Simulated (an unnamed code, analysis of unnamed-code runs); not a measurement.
# GeP2O7 (P-1), nudged elastic band: V_O hop (2.5 Å) (q = 0), part 3 of 4

How high is the barrier when O changes place in GeP2O7 (P-1)? The case: V_O hop (2.5 Å), charge 0, in a cell of 40 host atoms with 1 O taken out.

unnamed code; plane-wave PAW DFT, PBEsol; nudged elastic band between two relaxed defect structures.

So far. Step 2 (Relaxation of the start point, charge 0): Among the atoms that came to bonding distance: P6–P9 2.44 Å (from 2.86).

## Step 4: Nudged elastic band, charge 0

7 movable images are laid between the ends on straight lines. Each image feels the true force across the path and a spring force along it. The highest image is set to climb to the top of the path.

This step: plane-wave PAW DFT, PBEsol; nudged elastic band between two relaxed defect structures.

q0.neb/input.yaml

```yaml
crystal:
  lattice:
    - [2.89999916, 6.53141013, -0.00181959]
    - [-6.46768047, 6.52599555, -0.00755786]
    - [-0.38725119, -0.32745987, 7.77378942]
  atoms:
    - { symbol: Ge, position: [-0.00368386, 0.5039605, 0.49825008] }
    - { symbol: Ge, position: [0.49657448, -0.00045589, 0.49913258] }
    - { symbol: Ge, position: [0.00565025, -0.0005476, 0.00144108] }
    - { symbol: Ge, position: [0.49992944, 0.49840079, -0.00189195] }
    - { symbol: P, position: [0.06731113, 0.18767114, 0.31299816] }
    - { symbol: P, position: [0.54378826, 0.68500105, 0.30537014] }
    - { symbol: P, position: [0.42971953, 0.31383471, 0.68946951] }
    - { symbol: P, position: [0.92859627, 0.81742583, 0.68613336] }
    - { symbol: P, position: [0.20349905, 0.6877485, 0.24583411] }
    - { symbol: P, position: [0.67364789, 0.18693177, 0.23771079] }
    - { symbol: P, position: [0.3273676, 0.80983751, 0.76063714] }
    - { symbol: P, position: [0.8273111, 0.3113232, 0.76167533] }
    - { symbol: O, position: [0.09860321, 0.8616876, 0.19520862] }
    - { symbol: O, position: [0.57959325, 0.3607169, 0.1914948] }
    - { symbol: O, position: [0.41712649, 0.63569091, 0.80512318] }
    - { symbol: O, position: [0.92598175, 0.13797185, 0.80890734] }
    - { symbol: O, position: [0.21937196, 0.08217657, 0.44846364] }
    - { symbol: O, position: [0.70779615, 0.57961293, 0.43511616] }
    - { symbol: O, position: [0.27489766, 0.42366281, 0.55940153] }
    - { symbol: O, position: [0.77417558, 0.92593472, 0.55342213] }
    - { symbol: O, position: [0.86485997, 0.16644174, 0.36654431] }
    - { symbol: O, position: [0.13472563, 0.8329629, 0.63098933] }
    - { symbol: O, position: [0.63385753, 0.332189, 0.63556007] }
    - { symbol: O, position: [0.45840055, 0.14147434, 0.67762001] }
    - { symbol: O, position: [0.9480739, 0.64627432, 0.67573956] }
    - { symbol: O, position: [0.03685183, 0.36138191, 0.32128451] }
    - { symbol: O, position: [0.51882339, 0.85769293, 0.32213803] }
    - { symbol: O, position: [0.47552599, 0.85353356, 0.66003649] }
    - { symbol: O, position: [0.96977742, 0.35949721, 0.65850167] }
    - { symbol: O, position: [0.05824737, 0.64626511, 0.35789264] }
    - { symbol: O, position: [0.52540514, 0.14056959, 0.33541735] }
    - { symbol: O, position: [0.40530198, 0.35829983, 0.87841216] }
    - { symbol: O, position: [0.90814034, 0.86190036, 0.8753703] }
    - { symbol: O, position: [0.09666994, 0.14104763, 0.12513438] }
    - { symbol: O, position: [0.59040874, 0.64091152, 0.1171838] }
    - { symbol: O, position: [0.26002407, 0.91368426, 0.91492561] }
    - { symbol: O, position: [0.75718066, 0.41319048, 0.91719486] }
    - { symbol: O, position: [0.24779991, 0.58314049, 0.0875039] }
    - { symbol: O, position: [0.74846663, 0.08292775, 0.08423698] }
basis:
  ecutwfc: 420
  xc_grid: 2
hamiltonian:
  xc: pbesol
kpoints:
  mp_grid: { grid: [1, 1, 1] }
scf:
  occupations: { method: fixed }
  max_iter: 100
output:
  forces: true
neb:
  images: 7
  f_tol: 0.05
  climbing: true
  initial_path: linear
  max_iterations: 45
  order_check: false
  final_atoms:
    - { symbol: Ge, position: [0.00970682, 0.50193177, 0.48825285] }
    - { symbol: Ge, position: [0.49695238, 0.00061428, 0.49841268] }
[... 3 atom lines left out ...]
    - { symbol: P, position: [0.55690329, 0.68890836, 0.3044688] }
[... 1 atom line left out ...]
    - { symbol: P, position: [0.93136894, 0.82120622, 0.67830601] }
    - { symbol: P, position: [0.15972528, 0.66855402, 0.25020723] }
[... 3 atom lines left out ...]
    - { symbol: O, position: [0.05368536, 0.84350442, 0.19364853] }
    - { symbol: O, position: [0.58416772, 0.36264796, 0.18937551] }
[... 4 atom lines left out ...]
    - { symbol: O, position: [0.28440515, 0.4192444, 0.54845299] }
[... 2 atom lines left out ...]
    - { symbol: O, position: [0.13235356, 0.84665421, 0.63002933] }
[... 2 atom lines left out ...]
    - { symbol: O, position: [0.97076061, 0.64696502, 0.66329721] }
    - { symbol: O, position: [0.04473878, 0.35488039, 0.31257123] }
[... 3 atom lines left out ...]
    - { symbol: O, position: [0.36778146, 0.65530266, 0.37029529] }
[... 7 atom lines left out ...]
    - { symbol: O, position: [0.23750818, 0.57175374, 0.08855283] }
    - { symbol: O, position: [0.74173162, 0.08619059, 0.08165342] }
```

On the command line:

```console
$ dft run input.yaml --threads 4 --pin off --max-ram 7536MiB --backend cpu --events-out ev --progress --plain --runs-dir out
```

Numbers of over 12 decimals in the logs are rounded to 6 here.

What it wrote:

```text
[...]
Warning: neb: disabling space-group detection — the band's intermediate images generally break the endpoint symmetry, so no spatial operation reduces the k-mesh or symmetrises the density, except that a semilocal band can use its path's symmetry ahead of [...]
[...]
parallel-image band execution: 4 concurrent image workers
NEB image 0
Crystal: 39 atoms, lattice volume = 475.514 Å³
Basis set: ecut = 420 eV, 9261 PW (Γ), exchange–correlation on 96×128×108 points (8 copies of the dense FFT grid, shifted against one another)
Bands: 168, of which v1, the nominal top of the filled ones, is band 129 counted from 1 (128 counted from 0)
Symmetry: 1 space group operations
k-points: 1
[...]
SCF iter   1: F=—  HF=-38087.089156 eV  |F-HF|=—  |Δ(HF+E_count)|=         —  Δρ=1.24e-2  dr2=5.65e-1  ethr=1.77e-3  ⟨swp⟩=5.0  Hψ=612  notcnv=0  defer=37
[...]
SCF iter  10: F=-38086.930723 eV  HF=-38086.930723 eV  |F-HF|=1.38e-8  |Δ(HF+E_count)|=   1.11e-7  Δρ=1.47e-6  dr2=1.16e-8  ethr=3.88e-11  ⟨swp⟩=5.0  Hψ=502  notcnv=0
SCF 1 converged in 10 iterations: F = -38086.930723 eV  dr2 = 1.16e-8
[...]
NSCF: frozen V_eff on 1 k-points
NEB image 8
SCF iter   1: F=—  HF=-38087.267572 eV  |F-HF|=—  |Δ(HF+E_count)|=         —  Δρ=1.26e-2  dr2=5.82e-1  ethr=1.77e-3  ⟨swp⟩=6.0  Hψ=612  notcnv=0  defer=36
[...]
SCF iter  10: F=-38087.100545 eV  HF=-38087.100545 eV  |F-HF|=1.38e-8  |Δ(HF+E_count)|=   2.93e-8  Δρ=1.32e-6  dr2=9.00e-9  ethr=3.88e-11  ⟨swp⟩=5.0  Hψ=504  notcnv=0
SCF 2 converged in 10 iterations: F = -38087.100545 eV  dr2 = 9.00e-9
[...]
NEB end point (image 0): max|allowed force component| = 1.339e-2 eV/Å (the criterion of neb.relax_end_points is 1.000e-2)
NEB end point (image 8): max|allowed force component| = 1.156e-2 eV/Å (the criterion of neb.relax_end_points is 1.000e-2)
NEB image 1
SCF iter   1: F=—  HF=-38085.037587 eV  |F-HF|=—  |Δ(HF+E_count)|=         —  Δρ=1.25e-2  dr2=6.03e-1  ethr=1.77e-3  ⟨swp⟩=6.0  Hψ=611  notcnv=0  defer=37
[...]
SCF iter  10: F=-38084.867438 eV  HF=-38084.867438 eV  |F-HF|=2.14e-8  |Δ(HF+E_count)|=   9.66e-8  Δρ=1.58e-6  dr2=1.30e-8  ethr=3.88e-11  ⟨swp⟩=5.0  Hψ=527  notcnv=0
SCF 3 converged in 10 iterations: F = -38084.867438 eV  dr2 = 1.30e-8
NEB image 2
SCF iter   1: F=—  HF=-38075.352605 eV  |F-HF|=—  |Δ(HF+E_count)|=         —  Δρ=1.34e-2  dr2=6.99e-1  ethr=1.77e-3  ⟨swp⟩=6.0  Hψ=612  notcnv=0  defer=37
[...]
SCF iter  10: F=-38075.173009 eV  HF=-38075.173009 eV  |F-HF|=2.49e-8  |Δ(HF+E_count)|=   1.24e-7  Δρ=1.87e-6  dr2=1.78e-8  ethr=3.88e-11  ⟨swp⟩=5.0  Hψ=537  notcnv=0
SCF 4 converged in 10 iterations: F = -38075.173009 eV  dr2 = 1.78e-8
NEB image 3
SCF iter   1: F=—  HF=-38059.665300 eV  |F-HF|=—  |Δ(HF+E_count)|=         —  Δρ=3.33e-2  dr2=3.64e0  ethr=1.77e-3  ⟨swp⟩=6.0  Hψ=618  notcnv=0  defer=37
[...]
SCF iter  11: F=-38058.658491 eV  HF=-38058.658491 eV  |F-HF|=1.88e-9  |Δ(HF+E_count)|=   1.29e-7  Δρ=2.96e-6  dr2=3.63e-8  ethr=3.88e-11  ⟨swp⟩=5.0  Hψ=534  notcnv=0
SCF 5 converged in 11 iterations: F = -38058.658491 eV  dr2 = 3.63e-8
NEB image 4
SCF iter   1: F=—  HF=-38057.542854 eV  |F-HF|=—  |Δ(HF+E_count)|=         —  Δρ=5.64e-2  dr2=1.62e1  ethr=1.77e-3  ⟨swp⟩=7.0  Hψ=607  notcnv=0  defer=37
[...]
SCF iter  12: F=-38052.497607 eV  HF=-38052.497607 eV  |F-HF|=1.09e-8  |Δ(HF+E_count)|=   2.50e-7  Δρ=3.40e-6  dr2=4.82e-8  ethr=3.88e-11  ⟨swp⟩=6.0  Hψ=535  notcnv=0
SCF 6 converged in 12 iterations: F = -38052.497607 eV  dr2 = 4.82e-8
NEB image 5
SCF iter   1: F=—  HF=-38065.605214 eV  |F-HF|=—  |Δ(HF+E_count)|=         —  Δρ=2.03e-2  dr2=1.90e0  ethr=1.77e-3  ⟨swp⟩=6.0  Hψ=614  notcnv=0  defer=37
[...]
SCF iter  11: F=-38065.110597 eV  HF=-38065.110597 eV  |F-HF|=1.62e-8  |Δ(HF+E_count)|=   1.64e-7  Δρ=3.24e-6  dr2=4.75e-8  ethr=3.88e-11  ⟨swp⟩=5.0  Hψ=539  notcnv=0
SCF 7 converged in 11 iterations: F = -38065.110597 eV  dr2 = 4.75e-8
NEB image 6
SCF iter   1: F=—  HF=-38079.541298 eV  |F-HF|=—  |Δ(HF+E_count)|=         —  Δρ=1.36e-2  dr2=7.94e-1  ethr=1.77e-3  ⟨swp⟩=6.0  Hψ=596  notcnv=0  defer=37
[...]
SCF iter  10: F=-38079.317850 eV  HF=-38079.317850 eV  |F-HF|=3.29e-8  |Δ(HF+E_count)|=   1.33e-7  Δρ=2.25e-6  dr2=2.92e-8  ethr=3.88e-11  ⟨swp⟩=6.0  Hψ=538  notcnv=0
SCF 8 converged in 10 iterations: F = -38079.317850 eV  dr2 = 2.92e-8
NEB image 7
SCF iter   1: F=—  HF=-38085.844761 eV  |F-HF|=—  |Δ(HF+E_count)|=         —  Δρ=1.28e-2  dr2=6.28e-1  ethr=1.77e-3  ⟨swp⟩=6.0  Hψ=597  notcnv=0  defer=36
[...]
SCF iter  10: F=-38085.668896 eV  HF=-38085.668896 eV  |F-HF|=1.79e-8  |Δ(HF+E_count)|=   6.30e-8  Δρ=1.64e-6  dr2=1.39e-8  ethr=3.88e-11  ⟨swp⟩=5.0  Hψ=525  notcnv=0
SCF 9 converged in 10 iterations: F = -38085.668896 eV  dr2 = 1.39e-8
NEB iter   1: max|band force component| = 1.876e2 eV/Å  barrier→ = 34.4331 eV  barrier← = 34.6029 eV  Δτ_max = 0.2000 Å  (94 SCF iters)
NEB image 1
[...]
iter 1 solved again at ethr=1.18e-4 eV; its pass at ethr=3.10e-3 eV (dr2=3.04e-1 eV) is discarded
[...]
SCF iter   9: F=-38086.314986 eV  HF=-38086.314986 eV  |F-HF|=4.44e-8  |Δ(HF+E_count)|=   5.65e-8  Δρ=2.74e-6  dr2=3.88e-8  ethr=3.88e-11  ⟨swp⟩=4.0  Hψ=648  notcnv=0
SCF 10 converged in 9 iterations: F = -38086.314986 eV  dr2 = 3.88e-8
NEB image 2
[...]
SCF iter  10: F=-38085.013106 eV  HF=-38085.013106 eV  |F-HF|=1.26e-9  |Δ(HF+E_count)|=   4.28e-7  Δρ=3.90e-6  dr2=6.58e-8  ethr=3.88e-11  ⟨swp⟩=6.0  Hψ=628  notcnv=0
SCF 11 converged in 10 iterations: F = -38085.013106 eV  dr2 = 6.58e-8
NEB image 3
[...]
SCF iter  11: F=-38083.911512 eV  HF=-38083.911512 eV  |F-HF|=2.16e-9  |Δ(HF+E_count)|=   8.02e-8  Δρ=3.87e-6  dr2=6.10e-8  ethr=3.88e-11  ⟨swp⟩=5.0  Hψ=542  notcnv=0
SCF 12 converged in 11 iterations: F = -38083.911512 eV  dr2 = 6.10e-8
NEB image 4
[...]
SCF iter  11: F=-38079.989272 eV  HF=-38079.989272 eV  |F-HF|=4.54e-8  |Δ(HF+E_count)|=   1.71e-7  Δρ=2.89e-6  dr2=3.89e-8  ethr=3.88e-11  ⟨swp⟩=5.0  Hψ=567  notcnv=0
SCF 13 converged in 11 iterations: F = -38079.989272 eV  dr2 = 3.89e-8
NEB image 5
[...]
SCF iter  11: F=-38082.613247 eV  HF=-38082.613247 eV  |F-HF|=2.79e-8  |Δ(HF+E_count)|=   1.01e-7  Δρ=2.85e-6  dr2=4.07e-8  ethr=3.88e-11  ⟨swp⟩=6.0  Hψ=565  notcnv=0
SCF 14 converged in 11 iterations: F = -38082.613247 eV  dr2 = 4.07e-8
NEB image 6
[...]
NEB iter  20: max|band force component| = 1.057e-1 eV/Å  barrier→ = 2.9727 eV  barrier← = 3.1425 eV  CI = image 5  Δτ_max = 0.0221 Å  (7 SCF iters)
NEB iter  21: max|band force component| = 3.865e-2 eV/Å  barrier→ = 2.9719 eV  barrier← = 3.1417 eV  CI = image 5  Δτ_max = 0.0132 Å  (45 SCF iters)
NEB iter  22: max|band force component| = 1.027e-1 eV/Å  barrier→ = 2.9711 eV  barrier← = 3.1410 eV  CI = image 5  Δτ_max = 0.0224 Å  (7 SCF iters)
NEB image 1
[...]
SCF iter   5: F=-38086.877418 eV  HF=-38086.877418 eV  |F-HF|=1.11e-8  |Δ(HF+E_count)|=   6.08e-8  Δρ=3.15e-6  dr2=3.62e-8  ethr=3.88e-11  ⟨swp⟩=6.0  Hψ=571  notcnv=0
SCF 145 converged in 5 iterations: F = -38086.877418 eV  dr2 = 3.62e-8
NEB image 2
[...]
SCF iter   6: F=-38086.659024 eV  HF=-38086.659024 eV  |F-HF|=1.52e-8  |Δ(HF+E_count)|=   8.85e-9  Δρ=2.62e-6  dr2=2.92e-8  ethr=3.88e-11  ⟨swp⟩=5.0  Hψ=544  notcnv=0
SCF 146 converged in 6 iterations: F = -38086.659024 eV  dr2 = 2.92e-8
NEB image 3
[...]
SCF iter   7: F=-38086.040573 eV  HF=-38086.040573 eV  |F-HF|=1.86e-8  |Δ(HF+E_count)|=   9.12e-8  Δρ=2.02e-6  dr2=2.34e-8  ethr=3.88e-11  ⟨swp⟩=5.0  Hψ=534  notcnv=0
SCF 147 converged in 7 iterations: F = -38086.040573 eV  dr2 = 2.34e-8
NEB image 4
[...]
SCF iter   7: F=-38084.766738 eV  HF=-38084.766738 eV  |F-HF|=8.23e-8  |Δ(HF+E_count)|=   1.26e-7  Δρ=3.63e-6  dr2=7.15e-8  ethr=3.88e-11  ⟨swp⟩=5.0  Hψ=687  notcnv=0
SCF 148 converged in 7 iterations: F = -38084.766738 eV  dr2 = 7.15e-8
NEB image 5
[...]
SCF iter   6: F=-38083.960264 eV  HF=-38083.960264 eV  |F-HF|=4.80e-8  |Δ(HF+E_count)|=   4.71e-8  Δρ=4.56e-6  dr2=8.87e-8  ethr=3.88e-11  ⟨swp⟩=4.0  Hψ=661  notcnv=0
SCF 149 converged in 6 iterations: F = -38083.960264 eV  dr2 = 8.87e-8
NEB image 6
[...]
SCF iter   7: F=-38085.094204 eV  HF=-38085.094204 eV  |F-HF|=2.31e-9  |Δ(HF+E_count)|=   9.35e-8  Δρ=2.84e-6  dr2=3.55e-8  ethr=3.88e-11  ⟨swp⟩=6.0  Hψ=546  notcnv=0
SCF 150 converged in 7 iterations: F = -38085.094204 eV  dr2 = 3.55e-8
NEB image 7
[...]
SCF iter   6: F=-38086.894256 eV  HF=-38086.894256 eV  |F-HF|=2.61e-8  |Δ(HF+E_count)|=   5.67e-8  Δρ=3.27e-6  dr2=3.55e-8  ethr=3.88e-11  ⟨swp⟩=4.0  Hψ=612  notcnv=0
SCF 151 converged in 6 iterations: F = -38086.894256 eV  dr2 = 3.55e-8
NEB image 1
[...]
NEB image 2
[...]
NEB image 3
[...]
NEB image 4
[...]
NEB image 6
[...]
NEB image 7
[...]
NEB image 5
[...]
the band table was solved once a step of the walk had ended and its energy, with any forces and stress, was formed, with the checks that follow a solve (865 applications of the Hamiltonian). They found nothing against the state; [...]
NEB iter  23: max|band force component| = 2.871e-2 eV/Å  barrier→ = 2.9705 eV  barrier← = 3.1403 eV  CI = image 5  Δτ_max = 0.0000 Å  (44 SCF iters)
SCF converged after 6 iterations
Free energy (F): -38083.960264 eV
[...]
Internal energy: -38083.960264 eV  (E = F + TS)
E sigma→0 (E₀):  -38083.960264 eV
Fermi energy:    5.171265 eV
[...]
--- Forces (eV/Å), atoms counted from 1 ---
  atom   1  Ge     0.00142483    -0.00328859     0.01055366
  atom   2  Ge     0.00108101    -0.00248292    -0.00324433
  [... 3 atoms left out ...]
  atom   6  P     -0.00433133    -0.01666057     0.01042262
  [... 2 atoms left out ...]
  atom   9  P     -0.00144207    -0.01287037    -0.01765659
  [... 3 atoms left out ...]
  atom  13  O     -0.00235528     0.00931306     0.00472893
  [... 5 atoms left out ...]
  atom  19  O     -0.00058455    -0.00186940    -0.00238431
  [... 2 atoms left out ...]
  atom  22  O     -0.00333064     0.00023812    -0.00137317
  [... 2 atoms left out ...]
  atom  25  O      0.00397837    -0.00218673    -0.00419303
  atom  26  O     -0.00223758     0.00088246     0.00339038
  [... 3 atoms left out ...]
  atom  30  O     -0.00096956    -0.00133720     0.00955184
  [... 7 atoms left out ...]
  atom  38  O      0.00462303    -0.00116938     0.00070923
  [... 1 atom left out ...]
  max |Σ_I F_I| component: 1.34e-4 eV/Å
--- Band table (eV) ---
[...]
this run last wrote the band of iteration 23 to <dir>; this run last wrote the band within `neb.f_tol` of iteration 21 to <dir>
--- NEB band (9 images, 23 band iterations, 1186 SCF iterations) ---
  forward barrier  = 2.970459 eV
  backward barrier = 3.140281 eV
  climbing image's point = of an order that was not read
  energies are F+E_penalty+E_count in eV, relative to image 0
  image     s (Å)  Δ vs image 0  max|band force component| (eV/Å)
      0    0.0000      0.000000                                 —
      1    0.3964      0.053305                          4.667e-3
      2    0.7929      0.271700                          1.586e-2
      3    1.1897      0.890151                          1.842e-2
      4    1.5868      2.163986                          2.559e-2
  *   5    1.9840      2.970459                          2.660e-2
      6    2.5808      1.836519                          2.871e-2
      7    3.1776      0.036468                          2.522e-2
      8    3.7743     -0.169821                                 —
  climbing-image geometry (image 5):
  cell:  # Å, volume = 475.5142 Å³
    - [2.89999916, 6.53141013, -0.00181959]
    - [-6.46768047, 6.52599555, -0.00755786]
    - [-0.38725119, -0.32745987, 7.77378942]
  atoms:
    - { symbol: Ge, position: [0.019265, 0.498046, 0.500575] }
    - { symbol: Ge, position: [0.503083, -0.004583, 0.498589] }
    - { symbol: Ge, position: [-0.002748, 0.005583, -0.006936] }
    - { symbol: Ge, position: [0.494795, 0.500747, -0.000689] }
    - { symbol: P, position: [0.075195, 0.185448, 0.314919] }
    - { symbol: P, position: [0.546025, 0.681871, 0.322990] }
    - { symbol: P, position: [0.446196, 0.301844, 0.695968] }
    - { symbol: P, position: [0.937468, 0.820337, 0.677398] }
    - { symbol: P, position: [0.121053, 0.684073, 0.204636] }
    - { symbol: P, position: [0.668588, 0.196296, 0.236494] }
    - { symbol: P, position: [0.332736, 0.808969, 0.763685] }
    - { symbol: P, position: [0.832856, 0.317826, 0.767434] }
    - { symbol: O, position: [0.037799, 0.860613, 0.180762] }
    - { symbol: O, position: [0.557830, 0.371487, 0.197714] }
    - { symbol: O, position: [0.421157, 0.632419, 0.800701] }
    - { symbol: O, position: [0.944847, 0.144187, 0.809244] }
    - { symbol: O, position: [0.221238, 0.086505, 0.458811] }
    - { symbol: O, position: [0.752648, 0.589422, 0.419735] }
    - { symbol: O, position: [0.288662, 0.396806, 0.561500] }
    - { symbol: O, position: [0.785549, 0.913032, 0.534147] }
    - { symbol: O, position: [0.862503, 0.177706, 0.362588] }
    - { symbol: O, position: [0.139425, 0.845935, 0.632066] }
    - { symbol: O, position: [0.641933, 0.333334, 0.642151] }
    - { symbol: O, position: [0.491778, 0.126951, 0.684504] }
    - { symbol: O, position: [0.982320, 0.644602, 0.674668] }
    - { symbol: O, position: [0.054941, 0.357567, 0.313653] }
    - { symbol: O, position: [0.512255, 0.860376, 0.322904] }
    - { symbol: O, position: [0.484782, 0.853832, 0.669948] }
    - { symbol: O, position: [0.969105, 0.370827, 0.664229] }
    - { symbol: O, position: [0.211931, 0.626919, 0.381634] }
    - { symbol: O, position: [0.531705, 0.138048, 0.334557] }
    - { symbol: O, position: [0.412975, 0.351712, 0.882176] }
    - { symbol: O, position: [0.891939, 0.876701, 0.860526] }
    - { symbol: O, position: [0.111924, 0.122859, 0.133506] }
    - { symbol: O, position: [0.558837, 0.648193, 0.123770] }
    - { symbol: O, position: [0.259447, 0.902764, 0.924580] }
    - { symbol: O, position: [0.759228, 0.413725, 0.926744] }
    - { symbol: O, position: [0.209812, 0.590520, 0.050579] }
    - { symbol: O, position: [0.740820, 0.106233, 0.073519] }
```

Elapsed: 4.3 min, on 4 threads of Arm Neoverse V2, shared host; peak memory 1.6 GiB; 14 min of CPU time.

In the SCF lines HF is the Harris–Foulkes energy and dr2 the Hartree energy of the density residual, in eV; the loop may stop once dr2 is under the threshold and the program's other checks hold. Hψ counts applications of the Hamiltonian.

The path, image by image:

```csv
image,path (Å),energy (eV),"O30: x, y, z (Å)"
0,0.000,0.0000,"-4.150, 4.481, 2.777"
1,0.396,0.0533,"-4.053, 4.546, 2.819"
2,0.793,0.2717,"-3.906, 4.678, 2.902"
3,1.190,0.8901,"-3.757, 4.854, 2.978"
4,1.587,2.1640,"-3.653, 5.079, 2.998"
5,1.984,2.9705,"-3.588, 5.351, 2.962"
6,2.581,1.8365,"-3.458, 5.885, 2.898"
7,3.178,0.0365,"-3.345, 6.366, 2.847"
8,3.774,-0.1698,"-3.315, 6.557, 2.873"
```

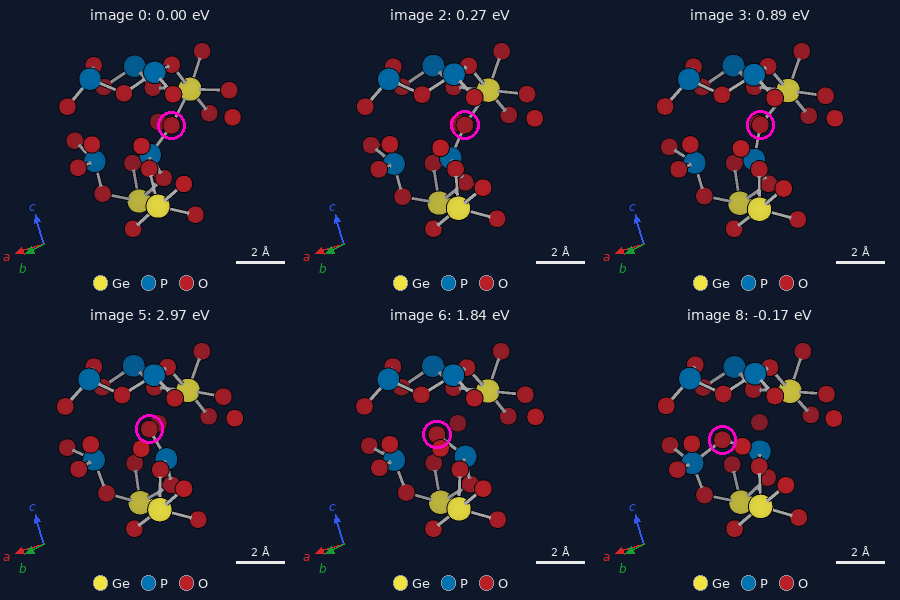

Images along the path; O30 is ringed. Bonds to atoms that aren't drawn are left out.

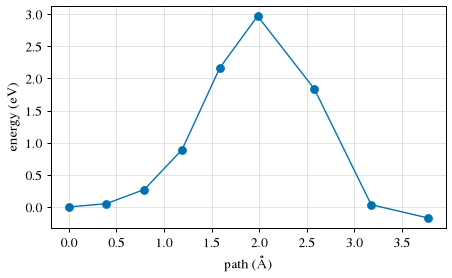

Energy along the path.

This step gave:

| Property | Result |
| --- | --- |
| free energy | -38083.9603 eV |
| barrier forward | 2.970 eV |
| barrier backward | 3.140 eV |
| end less start | -0.1698 eV |
| hop length | 2.240 Å |

Track of the atom that was set to move:

```csv
image,x (Å),y (Å),z (Å),nearest neighbour,distance (Å)
0,-4.15,4.481,2.777,P,1.541
1,-4.053,4.546,2.819,P,1.531
2,-3.906,4.678,2.902,P,1.515
3,-3.757,4.854,2.978,P,1.502
4,-3.653,5.079,2.998,P,1.483
5,-3.588,5.351,2.962,P,1.496
6,-3.458,5.885,2.898,P,1.567
7,-3.345,6.366,2.847,P,1.632
8,-3.315,6.557,2.873,P,1.603
```

The band met its tolerance of 0.05 eV/Å after 23 iterations, with image 5 on top (the start counts as 0). O30, which moves farthest between the ends, has 1 P at 1.54 Å nearest at the start and 1 P at 1.50 Å at the top.

(Continued in part 4 of 4.)

[Logs are printed without paths, hosts, clocks, repeated set-up lines and the standing remarks that a program may print on its own settings, such as how far it seeks lower states.]

[Hosts, paths, dates, database ids (printed as entryN), source tags and the programs' standing remarks are cut or masked in the printed files.]
